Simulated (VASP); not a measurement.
# Atoms in MnO

Manganosite (MnO) (space group R3̄m, No. 166), with a = 3.157 Å and c = 7.557 Å. Cell and atoms were relaxed with PBEsol+U in VASP.

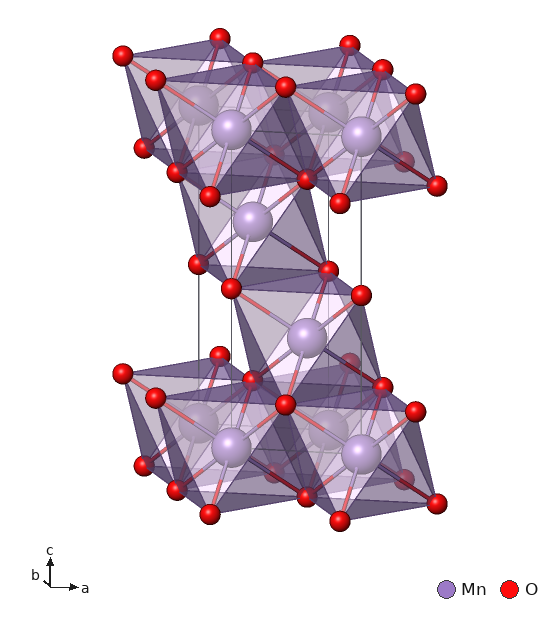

The Mn atoms sit inside the shaded polyhedra. Thin lines mark the conventional cell. Atoms beyond the cell are drawn where they complete the neighbours of those inside.

Each Mn has six O neighbours, 2.22 Å away, at the corners of an octahedron. The MnO₆ octahedra share edges and corners with one another. Each O is bound to six Mn. Taken together, the bonds run through the whole crystal in three dimensions.

The conventional cell holds 3 formula units in 65.2 Å³, which makes a density of 5.42 g/cm³.

The run (VASP, cell relaxation, PBEsol+U, spin-polarised, MnO, 4 atoms, k-mesh 8×8×8, cutoff 520 eV) took 42 s on 8 MPI ranks of AMD EPYC 7R43 (Zen 3), shared host.
